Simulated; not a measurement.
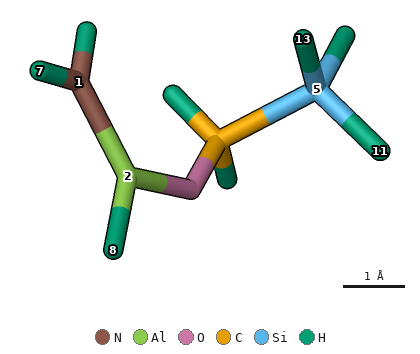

Fig. 1: The structure as given in the input (stick view, seen at a tilt; atoms are numbered from 1 in the order of the input). Sticks mark near contacts.

**Single-point calculation of CH8AlNOSi**

The run: single-point calculation of CH8AlNOSi, SMILES [NH2][AlH][O]C[SiH3]. Method and program: RKS B3LYP5/cc-pVTZ.

The geometry comes from this level: PBE0-D4/def2-TZVP. Figures and captions count atoms from 1; the log counts them from 0 in places.

## The input
```yaml
crystal:
  periodic: [false, false, false]
  atoms:
    - {symbol: N, position_ang: [-0.847717, 1.518791, 1.802678]}
    - {symbol: Al, position_ang: [-1.498374, -0.005794, 1.196497]}
    - {symbol: O, position_ang: [-0.995244, -0.612239, -0.300479]}
    - {symbol: C, position_ang: [-0.105468, -0.183726, -1.299100]}
    - {symbol: Si, position_ang: [1.604756, -0.940741, -1.019596]}
    - {symbol: H, position_ang: [-0.140546, 2.080348, 1.357597]}
    - {symbol: H, position_ang: [-1.122725, 1.938297, 2.675925]}
    - {symbol: H, position_ang: [-2.558231, -0.831090, 2.011609]}
    - {symbol: H, position_ang: [-0.019570, 0.912479, -1.338016]}
    - {symbol: H, position_ang: [-0.487626, -0.490375, -2.281065]}
    - {symbol: H, position_ang: [1.527944, -2.423818, -1.066771]}
    - {symbol: H, position_ang: [2.569412, -0.465416, -2.050965]}
    - {symbol: H, position_ang: [2.093790, -0.531516, 0.326487]}
basis:
  gaussian: {orbitals: cc-pVTZ}
hamiltonian: {xc: {name: B3LYP5}}
accuracy: high
output: {forces: true}
```

Launched with:
```bash
dft run in.yaml --threads 4 --pin off --events-out ev --progress --plain --max-ram 10444MiB
```

## Output
```
Functional definition: B3LYP5
  name "B3LYP5"
  cite "Stephens, Devlin, Chabalowski & Frisch, J. Phys. Chem. 98, 11623 (1994) doi:10.1021/j100096a001"
  cite "Becke, Phys. Rev. A 38, 3098 (1988) doi:10.1103/PhysRevA.38.3098"
  cite "Lee, Yang & Parr, Phys. Rev. B 37, 785 (1988) doi:10.1103/PhysRevB.37.785"
  cite "Vosko, Wilk & Nusair, Can. J. Phys. 58, 1200 (1980) doi:10.1139/p80-159"
  parameter a0 = 0.2
  parameter ax = 0.72
  parameter ac = 0.81
  exchange = (1 - a0 - ax)*slater_x + ax*b88_x + a0*exact_x
  correlation = (1 - ac)*vwn5_c + ac*lyp_c
4887 factors; integrals over basis functions are off by at most 2.2e-8 eV
mean field evaluation 1: about -19164.4561 eV, gradient 8.8e1 eV
mean field evaluation 2: about -19131.2394 eV, gradient 1.5e2 eV
mean field evaluation 4: about -19178.5462 eV, gradient 1.2e1 eV
mean field evaluation 8: about -19178.8860 eV, gradient 9.8e-1 eV
mean field evaluation 16: about -19178.8881 eV, gradient 4.0e-5 eV
mean field -19178.88814693 eV, -704.8111394823 hartree, gradient 6.0e-8 eV, S^2 0.000000; 0 other end points of the search recorded, 0 dependent functions left out
the calculation of the forces begins
reference -19178.88819895 eV, -704.8111413942 hartree; 28, 28 occupied and 242, 242 virtual orbitals, 4887 factors
Total energy: -19178.88819895 eV, -704.8111413942 hartree
Atom 0 at    -0.847717     1.518791     1.802678 Å, force     0.044784     0.142233     0.073596 eV/Å
Atom 1 at    -1.498374    -0.005794     1.196497 Å, force    -0.263141    -0.100052     0.284498 eV/Å
Atom 2 at    -0.995244    -0.612239    -0.300479 Å, force    -0.139045    -0.206144    -0.038924 eV/Å
Atom 3 at    -0.105468    -0.183726    -1.299100 Å, force     0.076450     0.179134    -0.368337 eV/Å
Atom 4 at     1.604756    -0.940741    -1.019596 Å, force     0.232055    -0.103760     0.015760 eV/Å
Atom 5 at    -0.140546     2.080348     1.357597 Å, force     0.019571     0.042235     0.007867 eV/Å
Atom 6 at    -1.122725     1.938297     2.675925 Å, force     0.006705     0.037475     0.030219 eV/Å
Atom 7 at    -2.558231    -0.831090     2.011609 Å, force     0.028582     0.024155    -0.022276 eV/Å
Atom 8 at    -0.019570     0.912479    -1.338016 Å, force    -0.020335    -0.041982    -0.007506 eV/Å
Atom 9 at    -0.487626    -0.490375    -2.281065 Å, force     0.008237     0.026837     0.040833 eV/Å
Atom 10 at     1.527944    -2.423818    -1.066771 Å, force     0.010155     0.025646    -0.001339 eV/Å
Atom 11 at     2.569412    -0.465416    -2.050965 Å, force    -0.009493    -0.011923     0.017615 eV/Å
Atom 12 at     2.093790    -0.531516     0.326487 Å, force     0.005474    -0.013853    -0.032005 eV/Å
Dipole moment:     0.079628     0.382326     0.025101 e Å
```

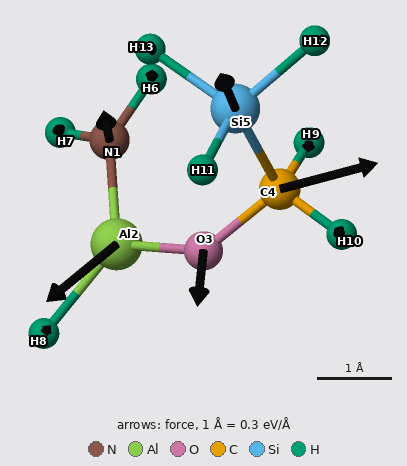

Fig. 2: Forces on the atoms as black arrows (ball-and-stick view, seen at an oblique angle; atoms are numbered from 1 in the order of the input); the smallest are left out. The largest act on C4 (0.42 eV/Å); Al2 (0.40 eV/Å); Si5 (0.25 eV/Å); O3 (0.25 eV/Å), among others. The geometry is not a stationary point of this energy.

## Summary

```json
{"quantity": "outcome", "value": "converged"}
{"quantity": "total energy", "value": "−19178.8882 eV"}
{"quantity": "SCF solution under orbital rotations", "value": "stable"}
{"quantity": "largest force (length of the vector)", "value": "0.417 eV/Å"}
{"quantity": "dipole moment", "value": "1.88 D"}
{"quantity": "hardware", "value": "4 threads of AMD EPYC, 15 GiB of memory available, shared host"}
{"quantity": "wall time", "value": "9.5 s (CPU time 35 s)"}
{"quantity": "peak memory", "value": "2.2 GiB"}
```
